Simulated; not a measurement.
## Rb₂ScCuF₆: single-point calculation

Rb₂ScCuF₆ (10 atoms in the cell), computed with DFT PBE, scalar-relativistic, plane waves, PAW, no spin polarisation.

The structure derives from a Materials Project entry. Figures and captions count atoms from 1; the log counts them from 0 in places.

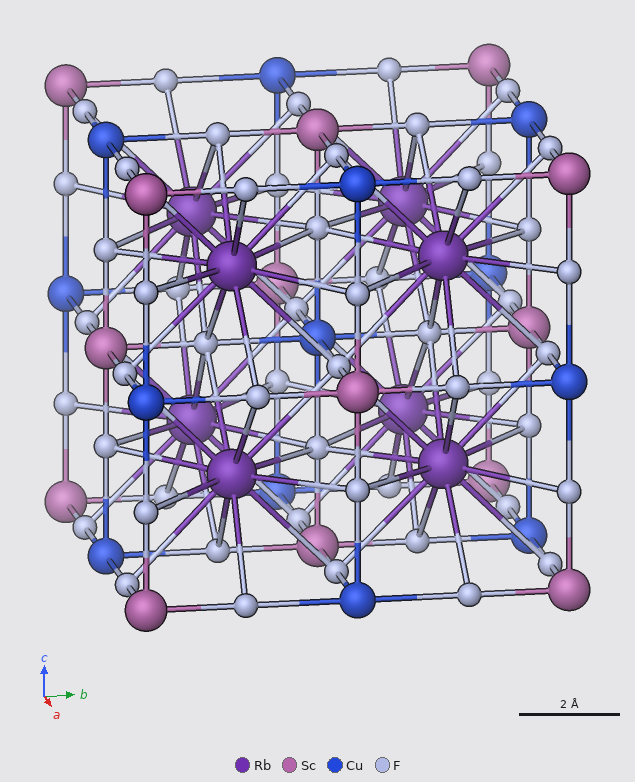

**Figure 1.** The input geometry (ball-and-stick view of the cell 4 times as large as that of the calculation, set on its symmetry axes, seen slightly off an axis).

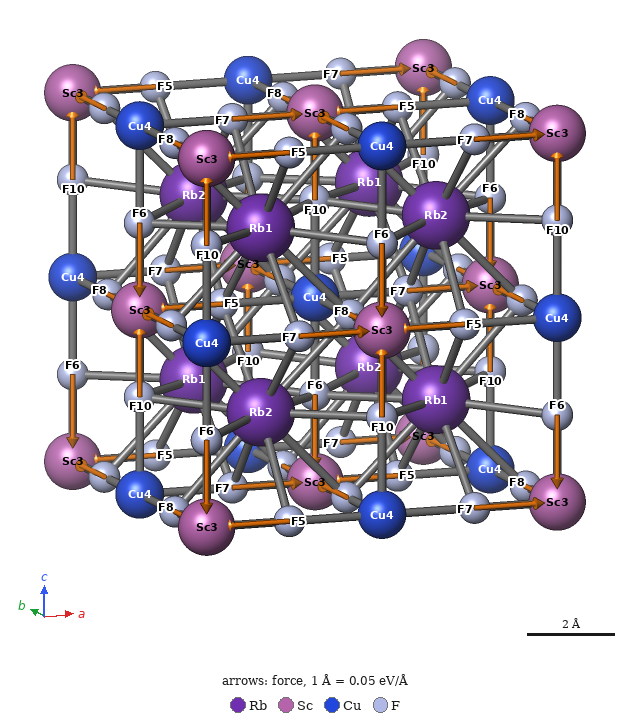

**Figure 2.** Forces on the atoms as orange arrows (ball-and-stick view of the cell 4 times as large as that of the calculation, set on its symmetry axes, seen slightly off an axis; atoms are numbered from 1 in the order of the input). The largest act on all 6 F atoms (0.09 eV/Å). The geometry is not a stationary point of this energy.

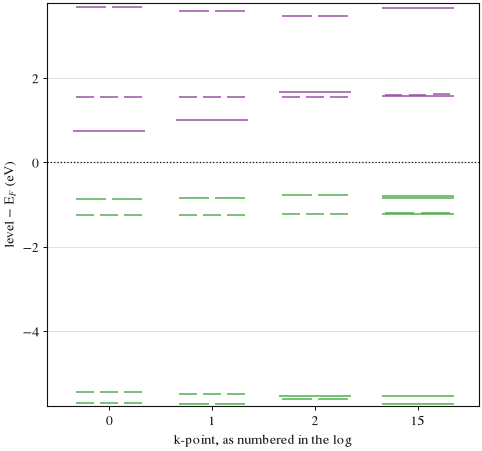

**Figure 3.** Kohn–Sham levels near the Fermi level (dotted) at the few k-points that the log prints; levels within 0.02 eV of each other stand side by side. Among these points the highest filled and lowest empty levels are 1.51 eV apart; the gap on the full mesh, 1.48 eV, has an edge at a point that isn't printed.

The input that produced these results follows, with the program's output.

Input file
```yaml
crystal:
  lattice:
    - [0.0, 4.3327955954, 4.3327955954]
    - [4.3327955954, 0.0, 4.3327955954]
    - [4.3327955954, 4.3327955954, 0.0]
  atoms:
    - { symbol: Rb, position: [0.75, 0.75, 0.75] }
    - { symbol: Rb, position: [0.25, 0.25, 0.25] }
    - { symbol: Sc, position: [0.0, 0.0, 0.0] }
    - { symbol: Cu, position: [0.5, 0.5, 0.5] }
    - { symbol: F, position: [0.76413725, 0.23586275, 0.23586275] }
    - { symbol: F, position: [0.23586275, 0.23586275, 0.76413725] }
    - { symbol: F, position: [0.23586275, 0.76413725, 0.76413725] }
    - { symbol: F, position: [0.23586275, 0.76413725, 0.23586275] }
    - { symbol: F, position: [0.76413725, 0.23586275, 0.76413725] }
    - { symbol: F, position: [0.76413725, 0.76413725, 0.23586275] }
basis:
  ecutwfc: 420
  fft_grid_basis: typed
kpoints:
  mp_grid: { grid: [6, 6, 6] }
hamiltonian:
  xc: pbe
  pseudopotentials: { kind: paw }
scf:
  occupations: { method: gaussian, width: 0.05 }
output:
  forces: true
  stress: true
  eigenvalues: true
  bader: true
  write_density: true
  volumetric_format: npy
```

Launched with:
```bash
dft run input.yaml --threads 2 --pin off --max-ram 4096MiB --backend cpu --events-out ev --progress --plain --runs-dir out
```

The program's output
```
Engine: dft, aarch64-unknown-linux-gnu
Pseudopotentials: kind: paw
Pseudopotential: Rb, paw, valence charge 9, recommended cutoff 420 eV (normal), Rb.paw
Pseudopotential: Sc, paw, valence charge 11, recommended cutoff 420 eV (normal), Sc.paw
Pseudopotential: Cu, paw, valence charge 19, recommended cutoff 420 eV (normal), Cu.paw
Pseudopotential: F, paw, valence charge 7, recommended cutoff 420 eV (normal), F.paw
Functional definition: PBE
  parameter kappa = 0.804
  parameter beta = 0.06672455060314922
  exchange = pbe_x(kappa = kappa, mu = beta*pi^2/3)
  correlation = pbe_c(beta = beta)
Crystal: 10 atoms, lattice volume = 162.680 Å³
Basis set: ecut = 420 eV, 3143 PW (Γ), exchange–correlation on 90×90×90 points (8 copies of the dense FFT grid, shifted against one another)
Bands: 55, of which v1, the nominal top of the filled ones, is band 45 counted from 1 (44 counted from 0)
Symmetry: 48 space group operations
Space group: Fm-3m (ITA 225), of the structure as read, at distance tolerance 5.5e-5 Å
k-points: 16 of 216
Non-local potential: Rb, projectors of the file, l = 0: 3, l = 1: 2, l = 2: 2
Non-local potential: Sc, projectors of the file, l = 0: 3, l = 1: 2, l = 2: 3, l = 3: 1
Non-local potential: Cu, projectors of the file, l = 0: 3, l = 1: 2, l = 2: 3, l = 3: 1
Non-local potential: F, projectors of the file, l = 0: 2, l = 1: 2, l = 2: 1
PAW form: soft (Blöchl's): semilocal exchange-correlation on the pseudo side does not see the compensation charge
PAW one-centre angular grid: Rb, 110 points (default); XC on 64 Gauss nodes
PAW one-centre angular grid: Sc, 590 points (default); XC on 64 Gauss nodes
PAW one-centre angular grid: Cu, 590 points (default); XC on 64 Gauss nodes
PAW one-centre angular grid: F, 110 points (default); XC on 64 Gauss nodes
Initial density: superposition of atomic densities (neutral atoms: chi_scale 0, normalization atom), corrected by the library's trained network
Initial wavefunctions: pseudopotential atomic-orbital guess
Functional: x = pbe(κ = 0.804, μ = 0.2195149727645171), c = pbe(β = 0.06672455060314922)
SCF iter   1: F=—  HF=-20158.077119 eV  |F-HF|=—  |Δ(HF+E_count)|=         —  Δρ=6.83e-3  dr2=7.91e-2  ethr=1.77e-3  ⟨swp⟩=6.2  Hψ=3252  notcnv=0  defer=7
preconditioner: auto → Resta (q_TF=auto, 2.472 Å⁻¹)  ε∞=4.5  [insulator: Δε(μ)=1.856 eV  Ē_g=13.072 eV  σ=0.050 eV  W_gap=1.00  n_scr=50 (ndim 8)  ℏωp=24.4 eV  f_vac=0.070  D(μ)=0.00/eV (n_scr^D=0)  ε∞_Penn≈4.5]
SCF iter   2: F=—  HF=-20158.067614 eV  |F-HF|=—  |Δ(HF+E_count)|=   9.51e-3  Δρ=3.81e-3  dr2=1.06e-2  ethr=8.79e-5  ⟨swp⟩=2.0  Hψ=1803  notcnv=0  defer=86
SCF iter   3: F=—  HF=-20158.061507 eV  |F-HF|=—  |Δ(HF+E_count)|=   6.11e-3  Δρ=1.70e-3  dr2=8.36e-3  ethr=1.18e-5  ⟨swp⟩=2.0  Hψ=1529  notcnv=0  defer=45
automatic band count: iteration 3 solves 52 bands in place of 55: the levels show a gap, and the empty bands left out lie too high to hold charge; the band table lists the bands solved (type scf.n_extra_bands for more)
SCF iter   4: F=—  HF=-20158.059262 eV  |F-HF|=—  |Δ(HF+E_count)|=   2.24e-3  Δρ=5.48e-4  dr2=1.20e-3  ethr=9.29e-6  ⟨swp⟩=2.0  Hψ=1040  notcnv=0  defer=45
SCF iter   5: F=—  HF=-20158.059020 eV  |F-HF|=—  |Δ(HF+E_count)|=   2.42e-4  Δρ=4.78e-4  dr2=2.90e-4  ethr=1.34e-6  ⟨swp⟩=2.0  Hψ=1152  notcnv=0  defer=45
SCF iter   6: F=—  HF=-20158.058957 eV  |F-HF|=—  |Δ(HF+E_count)|=   6.32e-5  Δρ=7.95e-5  dr2=1.29e-5  ethr=3.22e-7  ⟨swp⟩=2.0  Hψ=1338  notcnv=0  defer=45
SCF iter   7: F=—  HF=-20158.059114 eV  |F-HF|=—  |Δ(HF+E_count)|=   1.57e-4  Δρ=2.76e-5  dr2=1.84e-6  ethr=1.43e-8  ⟨swp⟩=2.0  Hψ=1152  notcnv=0  defer=45
SCF iter   8: F=-20158.059115 eV  HF=-20158.059115 eV  |F-HF|=3.87e-8  |Δ(HF+E_count)|=   9.24e-7  Δρ=6.86e-6  dr2=8.38e-8  ethr=1.11e-10  ⟨swp⟩=9.2  Hψ=4036  notcnv=0
SCF 1 converged in 8 iterations: F = -20158.059115 eV  dr2 = 8.38e-8
  greatest PAW one-centre occupation: 1.000 electrons in one spin orbital (limit 2), on the Cu atom at site 3 (counted from 0), in its partial waves of l = 1
SCF converged after 8 iterations
Free energy (F): -20158.059115 eV
Harris-Foulkes:  -20158.059115 eV  (|F-HF|=3.87e-8)
Internal energy: -20158.059115 eV  (E = F + TS)
E sigma→0 (E₀):  -20158.059115 eV
Fermi energy:    7.750203 eV
--- Per-component energies (eV) ---
  E_band       = -1008.906012
  E_kinetic    = 2189.203843
  E_local      = -11689.995614  (includes V_loc(G=0)·N_el)
  E_nonlocal   = 1285.005383
  E_hartree    = 4711.614899
  E_xc         = -933.897004
  E_vxc        = -1131.860561  (∫ρ·V_xc dr)
  E_paw        = -9082.003525  (= ΣΔE_a)
  E_vpaw       = -1084.509393  (= ΣTr[D̂ρ^β])
  E_aug_tail   = 0.012868  (compensation charges beyond the density's cutoff)
  E_ewald      = -6637.999965
  E_smearing   = -0.000000  (= −TS)
  E_closure    = 0.000000  (closes the sum)
  Σ components = -20158.059115   (vs F -20158.059115, Δ=0.00e0)
--- Forces (eV/Å), atoms counted from 1 ---
  atom   1  Rb     0.00000000     0.00000000    -0.00000000
  atom   2  Rb     0.00000000    -0.00000000     0.00000000
  atom   3  Sc    -0.00000000    -0.00000000     0.00000000
  atom   4  Cu     0.00000000    -0.00000000    -0.00000000
  atom   5  F     -0.08776014    -0.00000000     0.00000000
  atom   6  F      0.00000000     0.00000000    -0.08776014
  atom   7  F      0.08776014     0.00000000    -0.00000000
  atom   8  F      0.00000000    -0.08776014     0.00000000
  atom   9  F     -0.00000000     0.08776014    -0.00000000
  atom  10  F     -0.00000000    -0.00000000     0.08776014
  max |Σ_I F_I| component: 6.94e-17 eV/Å
--- Stress (GPa, compression-positive) ---
       -0.132903      -0.000000       0.000000
        0.000000      -0.132903      -0.000000
        0.000000       0.000000      -0.132903
  P = ⅓ Tr σ = -0.1329 GPa (-1.329 kbar)
--- Band table (eV; the first three rows and the last of 16) ---
  k-point 0: bands = ["-103.0624", "-60.5251", "-60.5251", "-60.5251", "-43.5249", "-22.3755", "-22.3755", "-22.3755", "-20.0568", "-19.9947", "-17.1935", "-16.9849", "-16.9849", "-16.6762", "-16.6762", "-16.6762", "-4.3709", "-4.3709", "-4.3709", "-4.1385", "-4.1385", "-4.1385", "-0.3039", "0.5573", "0.5573", "0.9509", "0.9509", "0.9509", "1.0219", "1.0219", "1.0219", "1.8345", "1.8345", "1.8345", "2.0565", "2.0565", "2.0565", "2.2964", "2.2964", "2.2964", "6.4932", "6.4932", "6.4932", "6.8811", "6.8811", "8.4861", "9.3008", "9.3008", "9.3008", "11.4280", "11.4280", "12.1063"]
  k-point 1: bands = ["-103.0624", "-60.5251", "-60.5251", "-60.5251", "-43.5249", "-22.3762", "-22.3754", "-22.3754", "-20.0500", "-19.9970", "-17.1856", "-16.9921", "-16.9921", "-16.6938", "-16.6692", "-16.6692", "-4.3454", "-4.3454", "-4.3175", "-4.1433", "-4.1433", "-4.1179", "-0.2155", "0.5236", "0.5236", "0.8449", "0.9742", "1.0047", "1.0047", "1.0388", "1.0388", "1.7761", "1.7761", "1.8588", "1.8872", "2.0222", "2.0222", "2.2505", "2.2505", "2.2697", "6.5057", "6.5067", "6.5067", "6.9125", "6.9125", "8.7664", "9.2970", "9.3041", "9.3041", "11.3405", "11.3405", "11.8957"]
  k-point 2: bands = ["-103.0624", "-60.5251", "-60.5251", "-60.5251", "-43.5249", "-22.3778", "-22.3753", "-22.3753", "-20.0340", "-20.0043", "-17.1677", "-17.0056", "-17.0056", "-16.7312", "-16.6561", "-16.6561", "-4.2826", "-4.2826", "-4.1976", "-4.1643", "-4.1643", "-4.0843", "0.0180", "0.4721", "0.4721", "0.6040", "0.8946", "1.0590", "1.0590", "1.1255", "1.1255", "1.5168", "1.6498", "1.6498", "1.9206", "1.9609", "1.9609", "2.1511", "2.1511", "2.2031", "6.5303", "6.5327", "6.5327", "6.9763", "6.9763", "9.2996", "9.3083", "9.3083", "9.4124", "11.2173", "11.2173", "11.5727"]
  k-point 15: bands = ["-103.0624", "-60.5251", "-60.5251", "-60.5251", "-43.5249", "-22.3773", "-22.3764", "-22.3760", "-20.0177", "-20.0101", "-17.1571", "-17.0610", "-16.9948", "-16.6814", "-16.6788", "-16.6718", "-4.2433", "-4.2169", "-4.2008", "-4.1260", "-4.0643", "-4.0312", "-0.1158", "0.3972", "0.5165", "0.6519", "0.9023", "1.0172", "1.0276", "1.1406", "1.1643", "1.5348", "1.6882", "1.7091", "1.7655", "1.8210", "1.8279", "1.8578", "2.0354", "2.2194", "6.5230", "6.5523", "6.5610", "6.9066", "6.9458", "9.3363", "9.3564", "9.3586", "9.3761", "11.4081", "11.7495", "12.2181"]
--- Bader charges: 10 sites ---
  site symbol  charge [e]  shift [e]
     0     Rb      0.8939     0.0000
     1     Rb      0.8939     0.0000
     2     Sc      2.1401     0.0013
     3     Cu      0.8241     0.0014
     4      F     -0.7920     0.0000
     5      F     -0.7920     0.0000
     6      F     -0.7920     0.0000
     7      F     -0.7920     0.0000
     8      F     -0.7920     0.0000
     9      F     -0.7920     0.0000
  estimated error of the sums over rays = 4.6e-4 e
```

Results in brief

- outcome: converged
- space group (tolerance 0.01 Å): Fm-3m (225)
- electrons treated: 90
- free energy: −20158.0591 eV
- Fermi energy: 7.750 eV
- gap on the k-point mesh: 1.48 eV
- pressure: −0.13 GPa
- largest force (length of the vector): 0.088 eV/Å
- hardware: 2 threads of Arm Neoverse N1, 98 GiB of memory available, shared host
- wall time: 52 s (CPU time 1.7 min)
- peak memory: 0.53 GiB
